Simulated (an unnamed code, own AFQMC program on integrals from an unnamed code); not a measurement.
**BGeH (triplet): quantum Monte Carlo beside coupled cluster at angle Ge1–B2–H3 = 104.4°, cc-pVDZ**

How near does AFQMC come to the top of the ladder for BGeH (triplet)?

Method: cc-pVDZ, frozen cores; program: unnamed code, Gaussian basis, and an in-house AFQMC program on its integrals; all values are calculated.

The runs, in order: PBE (unrestricted); r2SCAN (unrestricted); PBE0 (unrestricted); B3LYP (unrestricted); wB97M-V (unrestricted); B2PLYP (unrestricted); CCSD(T) on UHF; CCSDT(Q) on UHF; Phaseless AFQMC, CISD trial on UHF; Phaseless AFQMC, single-determinant trial on UHF; Free-projection AFQMC, CISD trial on UHF; Phaseless AFQMC, first-order trial on UHF; CCSD(T) on ROHF; CCSDT(Q) on ROHF; Phaseless AFQMC, CISD trial on ROHF; Phaseless AFQMC, single-determinant trial on ROHF; Free-projection AFQMC, CISD trial on ROHF; Phaseless AFQMC, first-order trial on ROHF.

8 further runs of the same task are left out: 8 that didn't finish.

## (1) The geometry

The geometry derives from a PBE0/def2-TZVP stationary point (not a proven minimum). One angle is set to the value named; bond lengths are kept. No spin-orbit coupling is included. The filled d shell of Ge may be among the frozen orbitals whatever the setting's name suggests; the logs give the count.

3 atoms, charge 0, spin multiplicity 3.

Atoms are counted from 1 here; the program's logs count them from 0.

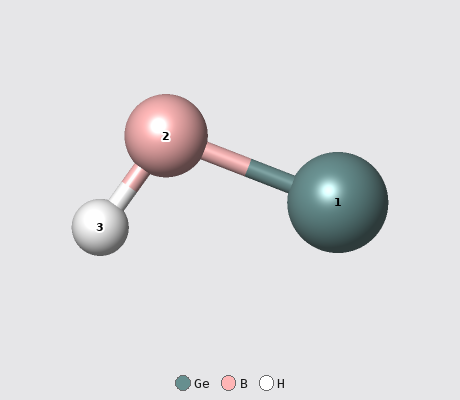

The geometry (germanium teal, boron pink, hydrogen white); atoms are numbered from 1 in the order of the file.

## (2) PBE (unrestricted)

The input, in.yaml:

```yaml
crystal:
  periodic: [false, false, false]
  atoms:
    - {symbol: Ge, position_ang: [0.157725, 0.000000, 0.225753]}
    - {symbol: B, position_ang: [-1.031512, 0.000000, -1.307402]}
    - {symbol: H, position_ang: [-0.303060, 0.000000, -2.246517]}
basis:
  gaussian: {orbitals: cc-pVDZ}
magnetization: {spin_polarized: true, initial_magnetization: 2}
hamiltonian: {xc: {name: PBE}}
output: {orbitals: {seedname: orbitals}}
```

Command:

```bash
dft run in.yaml --threads 1 --pin off --events-out ev --progress --plain --max-ram 1382MiB
```

Standard output (excerpt; [...] marks lines left out):

```text
Functional definition: PBE
  name "PBE"
  cite "Perdew, Burke & Ernzerhof, Phys. Rev. Lett. 77, 3865 (1996) doi:10.1103/PhysRevLett.77.3865"
  parent pbe
[...]
587 factors; their error is unknown
[...]
mean field -57196.41220586 eV, -2101.9293794447 hartree, gradient 5.3e-5 eV, S^2 2.019025; 0 other end points of the search recorded, 0 dependent functions left out
reference -57196.41223181 eV, -2101.9293803984 hartree; 20, 18 occupied and 26, 28 virtual orbitals, 587 factors
Total energy: -57196.41223181 eV, -2101.9293803984 hartree
```

It took 0.6 s on 1 thread of Intel Xeon 6975P-C (Granite Rapids), shared host.

From the report: ⟨S²⟩ of the determinant 2.019 (pure triplet: 2.00).

## (3) r2SCAN (unrestricted)

Changes to in.yaml since step 2:

```diff
@@ -9,3 +9,2 @@
 magnetization: {spin_polarized: true, initial_magnetization: 2}
-hamiltonian: {xc: {name: PBE}}
-output: {orbitals: {seedname: orbitals}}
+hamiltonian: {xc: {name: r2SCAN}}
```

Launched as before.

Standard output (excerpt; [...] marks lines left out):

```text
Functional definition: r2SCAN
  name "r2SCAN"
  cite "Furness, Kaplan, Ning, Perdew & Sun, J. Phys. Chem. Lett. 11, 8208 (2020) doi:10.1021/acs.jpclett.0c02405"
  cite "Furness, Kaplan, Ning, Perdew & Sun, J. Phys. Chem. Lett. 11, 9248 (2020) doi:10.1021/acs.jpclett.0c03077"
  parent r2scan
[...]
587 factors; their error is unknown
[...]
mean field -57205.32107342 eV, -2102.2567742890 hartree, gradient 3.4e-5 eV, S^2 2.061172; 0 other end points of the search recorded, 0 dependent functions left out
reference -57205.32108263 eV, -2102.2567746275 hartree; 20, 18 occupied and 26, 28 virtual orbitals, 587 factors
Total energy: -57205.32108263 eV, -2102.2567746275 hartree
```

It took 1.7 s on 1 thread of Intel Xeon 6975P-C (Granite Rapids), shared host.

From the report: ⟨S²⟩ of the determinant 2.061 (pure triplet: 2.00).

## (4) PBE0 (unrestricted)

Changes to in.yaml since step 3:

```diff
@@ -9,2 +9,3 @@
 magnetization: {spin_polarized: true, initial_magnetization: 2}
-hamiltonian: {xc: {name: r2SCAN}}
+hamiltonian: {xc: {name: PBE0}}
+output: {orbitals: {seedname: orbitals}}
```

The command is unchanged.

Standard output (excerpt; [...] marks lines left out):

```text
Functional definition: PBE0
  name "PBE0"
  cite "Adamo & Barone, J. Chem. Phys. 110, 6158 (1999) doi:10.1063/1.478522"
  cite "Perdew, Burke & Ernzerhof, Phys. Rev. Lett. 77, 3865 (1996) doi:10.1103/PhysRevLett.77.3865"
  parent pbe
[...]
506 factors; integrals over basis functions are off by at most 7.1e-4 eV
[...]
mean field -57197.94435956 eV, -2101.9856850546 hartree, gradient 7.7e-5 eV, S^2 2.041398; 0 other end points of the search recorded, 0 dependent functions left out
reference -57197.94437913 eV, -2101.9856857738 hartree; 20, 18 occupied and 26, 28 virtual orbitals, 506 factors
Total energy: -57197.94437913 eV, -2101.9856857738 hartree
```

Run time: 0.93 s. Hardware: 1 thread of Intel Xeon 6975P-C (Granite Rapids), shared host.

From the report: ⟨S²⟩ of the determinant 2.041 (pure triplet: 2.00).

## (5) B3LYP (unrestricted)

Changes to in.yaml since step 4:

```diff
@@ -9,3 +9,2 @@
 magnetization: {spin_polarized: true, initial_magnetization: 2}
-hamiltonian: {xc: {name: PBE0}}
-output: {orbitals: {seedname: orbitals}}
+hamiltonian: {xc: {name: B3LYP}}
```

Same command.

Standard output (excerpt; [...] marks lines left out):

```text
Functional definition: B3LYP
  name "B3LYP"
  cite "Stephens, Devlin, Chabalowski & Frisch, J. Phys. Chem. 98, 11623 (1994) doi:10.1021/j100096a001"
  cite "Becke, Phys. Rev. A 38, 3098 (1988) doi:10.1103/PhysRevA.38.3098"
  cite "Lee, Yang & Parr, Phys. Rev. B 37, 785 (1988) doi:10.1103/PhysRevB.37.785"
  cite "Vosko, Wilk & Nusair, Can. J. Phys. 58, 1200 (1980) doi:10.1139/p80-159"
[...]
506 factors; integrals over basis functions are off by at most 7.1e-4 eV
[...]
mean field -57207.48114679 eV, -2102.3361555209 hartree, gradient 4.5e-5 eV, S^2 2.025583; 0 other end points of the search recorded, 0 dependent functions left out
reference -57207.48132077 eV, -2102.3361619147 hartree; 20, 18 occupied and 26, 28 virtual orbitals, 506 factors
Total energy: -57207.48132077 eV, -2102.3361619147 hartree
```

Wall time 0.9 s (1 thread of Intel Xeon 6975P-C (Granite Rapids), shared host).

From the report: ⟨S²⟩ of the determinant 2.026 (pure triplet: 2.00).

## (6) wB97M-V (unrestricted)

Changes to in.yaml since step 5:

```diff
@@ -9,2 +9,3 @@
 magnetization: {spin_polarized: true, initial_magnetization: 2}
-hamiltonian: {xc: {name: B3LYP}}
+hamiltonian: {xc: {name: wB97M-V}}
+output: {orbitals: {seedname: orbitals}}
```

Launched as before.

Standard output (excerpt; [...] marks lines left out):

```text
Functional definition: wB97M-V
  name "wB97M-V"
  cite "Mardirossian & Head-Gordon, J. Chem. Phys. 144, 214110 (2016) doi:10.1063/1.4952647"
  cite "Becke, J. Chem. Phys. 107, 8554 (1997) doi:10.1063/1.475007"
  cite "Vydrov & Van Voorhis, J. Chem. Phys. 133, 244103 (2010) doi:10.1063/1.3521275"
  # Of w^i u^j: cxij and so on, Table III.
[...]
  gx(w, u) = 1 - cx + cx01*u + cx10*w
[...]
506 factors; integrals over basis functions are off by at most 7.1e-4 eV
148 factors; integrals over basis functions are off by at most 1.1e-5 eV
[...]
mean field -57202.46911910 eV, -2102.1519669009 hartree, gradient 7.3e-5 eV, S^2 2.034764; 0 other end points of the search recorded, 0 dependent functions left out
reference -57202.46914825 eV, -2102.1519679720 hartree; 20, 18 occupied and 26, 28 virtual orbitals, 506 factors
Total energy: -57202.46914825 eV, -2102.1519679720 hartree
```

It took 3.5 s on 1 thread of Intel Xeon 6975P-C (Granite Rapids), shared host.

From the report: ⟨S²⟩ of the determinant 2.035 (pure triplet: 2.00).

## (7) B2PLYP (unrestricted)

Changes to in.yaml since step 6:

```diff
@@ -9,3 +9,3 @@
 magnetization: {spin_polarized: true, initial_magnetization: 2}
-hamiltonian: {xc: {name: wB97M-V}}
-output: {orbitals: {seedname: orbitals}}
+hamiltonian: {xc: {name: B2PLYP}}
+correlation: {electrons: outside_noble_gas}
```

Same command.

Standard output (excerpt; [...] marks lines left out):

```text
Functional definition: B2PLYP
  name "B2PLYP"
  cite "Grimme, J. Chem. Phys. 124, 034108 (2006) doi:10.1063/1.2148954"
  cite "Becke, Phys. Rev. A 38, 3098 (1988) doi:10.1103/PhysRevA.38.3098"
  cite "Lee, Yang & Parr, Phys. Rev. B 37, 785 (1988) doi:10.1103/PhysRevB.37.785"
[...]
506 factors; integrals over basis functions are off by at most 7.1e-4 eV
[...]
mean field -57192.61009985 eV, -2101.7896546259 hartree, gradient 4.4e-6 eV, S^2 2.068751; 2 other end points of the search recorded, 0 dependent functions left out
15 core orbitals not correlated: weight in the atoms' cores, before any rotation towards them, 0.999 or more for the frozen orbitals, at most 0.000 for the correlated occupied ones
reference -57192.61021189 eV, -2101.7896587433 hartree; 5, 3 occupied and 26, 28 virtual orbitals, 506 factors
second order -4.39875787 eV of doubles, -0.00000000 eV of singles
Total energy: -57193.79787651 eV, -2101.8333046132 hartree
```

It took 1.2 s on 1 thread of Intel Xeon 6975P-C (Granite Rapids), shared host.

From the report: ⟨S²⟩ of the determinant 2.069 (pure triplet: 2.00).

## (8) CCSD(T) on UHF

Changes to in.yaml since step 7:

```diff
@@ -9,3 +9,2 @@
 magnetization: {spin_polarized: true, initial_magnetization: 2}
-hamiltonian: {xc: {name: B2PLYP}}
-correlation: {electrons: outside_noble_gas}
+correlation: {method: ccsd_t, electrons: outside_noble_gas, hamiltonian_folder: ham}
```

Same command.

Standard output (excerpt; [...] marks lines left out):

```text
Functional definition: HF
  name "HF"
  cite "Fock, Z. Phys. 61, 126 (1930) doi:10.1007/BF01340294"
  parent pbe
[...]
506 factors; integrals over basis functions are off by at most 7.1e-4 eV
[...]
mean field -57157.23007199 eV, -2100.4894625836 hartree, gradient 8.3e-6 eV, S^2 2.193623; 5 other end points of the search recorded, 0 dependent functions left out
[...]
reference -57157.23007199 eV, -2100.4894625836 hartree; 5, 3 occupied and 26, 28 virtual orbitals, 506 factors
second order -3.16926919 eV of doubles, -0.00000000 eV of singles
cycle   1  -4.13566674 eV  change   -1.0e-3 eV  update   5.0e-3
[...]
cycle  12  -4.14778704 eV  change    4.5e-6 eV  update   2.7e-6
perturbative correction -0.17479669 eV, -0.0064236598 hartree
Total energy: -57161.55265572 eV, -2100.6483146056 hartree
```

Wall time 1.7 s (1 thread of Intel Xeon 6975P-C (Granite Rapids), shared host).

From the report: ⟨S²⟩ of the determinant 2.194 (pure triplet: 2.00); correlation -4.3226 eV; T1 0.058; largest double amplitude 0.10.

This run also writes the integrals to the folder ham.

## (9) CCSDT(Q) on UHF

Changes to in.yaml since step 8:

```diff
@@ -9,2 +9,2 @@
 magnetization: {spin_polarized: true, initial_magnetization: 2}
-correlation: {method: ccsd_t, electrons: outside_noble_gas, hamiltonian_folder: ham}
+correlation: {method: ccsdt_q, electrons: outside_noble_gas}
```

The command is unchanged.

Standard output (excerpt; [...] marks lines left out):

```text
Functional definition: HF
  name "HF"
  cite "Fock, Z. Phys. 61, 126 (1930) doi:10.1007/BF01340294"
  parent pbe
[...]
886 factors; integrals over basis functions are off by at most 1.5e-7 eV
[...]
mean field -57157.23011752 eV, -2100.4894642568 hartree, gradient 9.6e-6 eV, S^2 2.193624; 6 other end points of the search recorded, 0 dependent functions left out
[...]
reference -57157.23011752 eV, -2100.4894642568 hartree; 5, 3 occupied and 26, 28 virtual orbitals, 886 factors
second order -3.16927874 eV of doubles, -0.00000000 eV of singles
cycle   1  -3.73972940 eV  change   -5.7e-1 eV  update   9.0e-2
[...]
cycle  25  -4.38152240 eV  change   -3.5e-7 eV  update   3.1e-7
perturbative correction -0.01470181 eV, -0.0005402815 hartree
Total energy: -57161.62634173 eV, -2100.6510225166 hartree
```

It took 8 s on 1 thread of Intel Xeon 6975P-C (Granite Rapids), shared host.

From the report: ⟨S²⟩ of the determinant 2.194 (pure triplet: 2.00); correlation -4.3962 eV; T1 0.069; largest double amplitude 0.14.

## (10) Phaseless AFQMC, CISD trial on UHF

It reads the integrals that the CCSD(T) run on this determinant wrote.

Command:

```bash
afqmc ham --method phaseless --trial cisd --walkers 60 --populations 1 --least-time 40 --time-step 0.005 --steps-per-block 50 --equilibration-blocks 28 --max-blocks 300 --target-error 0.00034 --factor-cut 1e-05 --start spin_pure --seed 1996 --release-times 0.24,0.51,0.99,1.62,2.4 --release-step 0.03 --release-every 4 --taylor-order 6
```

Standard output:

```text
orbitals 31  electrons 5 3  factors 243 of 506
reference energy -2100.48946258 Eh
CCSD correlation -0.15242831 Eh in 18 cycles, weight of the determinant in the CISD state 0.8330
energy of the start -2100.636674 Eh
 block  time / (1/Eh)  mean weight  energy / Eh
     1     0.250  1.0000  -2100.637595
     2     0.500  1.0026  -2100.638958
     3     0.750  0.9980  -2100.641584
     4     1.000  1.0013  -2100.642935
     5     1.250  1.0008  -2100.642856
     6     1.500  1.0014  -2100.646071
     7     1.750  1.0009  -2100.648089
     8     2.000  1.0002  -2100.648514
     9     2.250  0.9996  -2100.648433
    10     2.500  0.9998  -2100.648675
    13     3.250  1.0002  -2100.649301
    19     4.750  0.9995  -2100.650677
    25     6.250  0.9998  -2100.650266
    31     7.750  1.0021  -2100.650526
    37     9.250  1.0006  -2100.653349
    43    10.750  1.0012  -2100.650614
    49    12.250  0.9988  -2100.648376
    55    13.750  1.0002  -2100.644435
    61    15.250  1.0003  -2100.652643
    67    16.750  0.9978  -2100.647832
    73    18.250  0.9996  -2100.647770
    79    19.750  1.0002  -2100.656228
    85    21.250  1.0016  -2100.646970
    91    22.750  0.9999  -2100.649179
    97    24.250  1.0023  -2100.648205
   103    25.750  1.0005  -2100.651803
   109    27.250  1.0011  -2100.649279
   115    28.750  0.9996  -2100.651583
   121    30.250  0.9994  -2100.647460
   127    31.750  0.9988  -2100.646765
   133    33.250  1.0015  -2100.651746
   139    34.750  1.0003  -2100.656922
   145    36.250  1.0020  -2100.651467
   151    37.750  1.0002  -2100.646471
   157    39.250  1.0002  -2100.650311
   163    40.750  0.9999  -2100.650302
   169    42.250  0.9988  -2100.645653
   175    43.750  0.9998  -2100.652539
   181    45.250  1.0015  -2100.644883
   187    46.750  1.0020  -2100.650405
   193    48.250  1.0003  -2100.649893
   199    49.750  0.9996  -2100.651692
   205    51.250  1.0008  -2100.650640
   211    52.750  1.0014  -2100.646013
   217    54.250  0.9993  -2100.655277
   223    55.750  1.0009  -2100.645607
   229    57.250  0.9992  -2100.648727
   235    58.750  1.0013  -2100.654297
   241    60.250  0.9993  -2100.650806
   247    61.750  1.0013  -2100.647833
   253    63.250  1.0005  -2100.652393
   259    64.750  1.0002  -2100.646783
   265    66.250  1.0034  -2100.656573
   271    67.750  1.0001  -2100.647194
   277    69.250  1.0004  -2100.644872
blocks merged  error / Eh  count
     1  0.000193  250
     2  0.000244  125
     4  0.000303  62
     8  0.000327  31
    16  0.000349  15
released: time / (1/Eh)  energy / Eh  error  mean overlap
  0.24  -2100.649923  0.000385  1.0048
  0.51  -2100.650302  0.000380  1.0043
  0.99  -2100.650143  0.000348  1.0038
  1.62  -2100.650221  0.000384  1.0103
  2.40  -2100.650415  0.000472  1.0046
energy -2100.649716 +/- 0.000327 Eh
```

Energy -57161.5908 ± 0.0089 eV. Caveats: constraint bias not in the error.

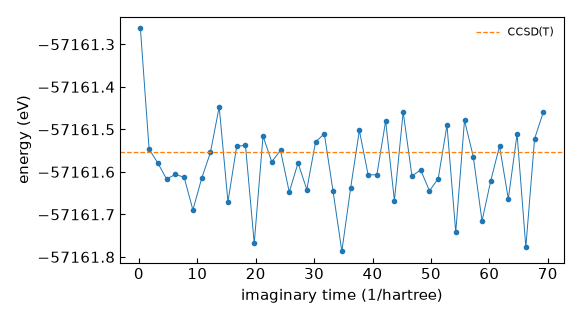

Block energies along the walk.

## (11) Phaseless AFQMC, single-determinant trial on UHF

It reads the integrals that the CCSD(T) run on this determinant wrote.

Command:

```bash
afqmc ham --method phaseless --trial hf --walkers 120 --populations 1 --least-time 40 --time-step 0.005 --steps-per-block 20 --equilibration-blocks 112 --max-blocks 600 --target-error 0.00102 --factor-cut 1e-05 --start spin_pure --seed 4 --taylor-order 6
```

Standard output:

```text
orbitals 31  electrons 5 3  factors 243 of 506
reference energy -2100.48946258 Eh
CCSD correlation -0.15242831 Eh in 18 cycles, weight of the determinant in the CISD state 0.8330
energy of the start -2100.491790 Eh
 block  time / (1/Eh)  mean weight  energy / Eh
     1     0.100  1.0003  -2100.513559
     2     0.200  1.0015  -2100.530524
     3     0.300  1.0009  -2100.549046
     4     0.400  1.0010  -2100.558369
     5     0.500  1.0020  -2100.570118
     6     0.600  1.0013  -2100.581100
     7     0.700  1.0002  -2100.591518
     8     0.800  1.0006  -2100.596974
     9     0.900  1.0003  -2100.602569
    10     1.000  1.0007  -2100.600021
    18     1.800  1.0003  -2100.637328
    35     3.500  1.0006  -2100.648997
    52     5.200  0.9996  -2100.650951
    69     6.900  1.0009  -2100.640145
    86     8.600  0.9997  -2100.642242
   103    10.300  1.0023  -2100.673716
   120    12.000  1.0011  -2100.650299
   137    13.700  0.9994  -2100.656491
   154    15.400  1.0002  -2100.657852
   171    17.100  0.9992  -2100.641887
   188    18.800  0.9992  -2100.639390
   205    20.500  1.0000  -2100.645185
   222    22.200  1.0003  -2100.660628
   239    23.900  1.0002  -2100.641844
   256    25.600  1.0000  -2100.647643
   273    27.300  0.9996  -2100.639853
   290    29.000  1.0002  -2100.633501
   307    30.700  0.9993  -2100.653710
   324    32.400  1.0005  -2100.654707
   341    34.100  1.0005  -2100.633275
   358    35.800  0.9994  -2100.652953
   375    37.500  1.0003  -2100.644648
   392    39.200  1.0008  -2100.652070
   409    40.900  0.9996  -2100.659599
   426    42.600  1.0014  -2100.661978
   443    44.300  1.0000  -2100.636208
   460    46.000  1.0003  -2100.660789
   477    47.700  1.0002  -2100.644652
   494    49.400  1.0007  -2100.643019
   511    51.100  1.0007  -2100.638967
   528    52.800  1.0005  -2100.659930
   545    54.500  1.0002  -2100.651347
   562    56.200  1.0000  -2100.636422
   579    57.900  1.0000  -2100.636161
   596    59.600  1.0004  -2100.645507
   613    61.300  0.9987  -2100.633136
   630    63.000  1.0001  -2100.645158
   647    64.700  0.9992  -2100.643505
   664    66.400  1.0004  -2100.653881
   681    68.100  1.0013  -2100.651182
   698    69.800  1.0013  -2100.650410
blocks merged  error / Eh  count
     1  0.000428  600
     2  0.000566  300
     4  0.000744  150
     8  0.000934  75
    16  0.001155  37
    32  0.001276  18
    64  0.000899  9
energy -2100.648429 +/- 0.001276 Eh
```

Energy -57161.5558 ± 0.0347 eV. Caveats: constraint bias not in the error.

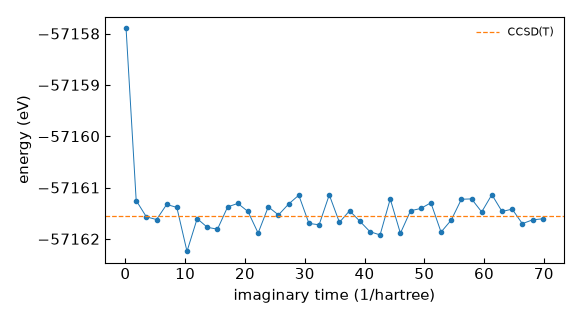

Block energies along the walk.

## (12) Free-projection AFQMC, CISD trial on UHF

It reads the integrals that the CCSD(T) run on this determinant wrote.

Command:

```bash
afqmc ham --method free --trial cisd --walkers 60 --time-step 0.03 --max-blocks 80 --target-error 0.00034 --factor-cut 1e-05 --seed 4734 --times 0,0.3,0.6,1.2,1.8,2.4,3.6,4.8,6 --taylor-order 8
```

Standard output:

```text
orbitals 31  electrons 5 3  factors 243 of 506
reference energy -2100.48946258 Eh
CCSD correlation -0.15242831 Eh in 18 cycles, weight of the determinant in the CISD state 0.8330
repeat  energy at the last time / Eh  error
    10  -2100.651023  0.001571
    20  -2100.651258  0.001133
    30  -2100.651401  0.000854
    40  -2100.651048  0.000681
    50  -2100.650993  0.000622
    60  -2100.650906  0.000554
    70  -2100.650889  0.000516
    80  -2100.650949  0.000505
time / (1/Eh)  energy / Eh  error  mean overlap
  0.00  -2100.641839  0.000105  1.1997
  0.30  -2100.645275  0.000141  1.2007
  0.60  -2100.647087  0.000196  1.2001
  1.20  -2100.648839  0.000205  1.2033
  1.80  -2100.649457  0.000246  1.2141
  2.40  -2100.649553  0.000301  1.2245
  3.60  -2100.650163  0.000338  1.2281
  4.80  -2100.650037  0.000547  1.2289
  6.00  -2100.650949  0.000505  1.2281
energy -2100.650949 +/- 0.000505 Eh
```

Energy -57161.6243 ± 0.0137 eV. Caveats: remainder of the start not in the error; start is not spin pure.

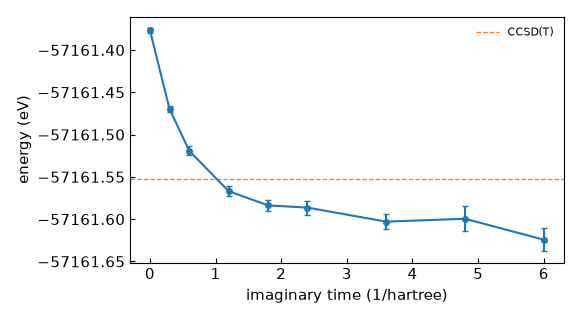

Energy against projection time, with error bars.

(Part 1 of 2 ends here.)
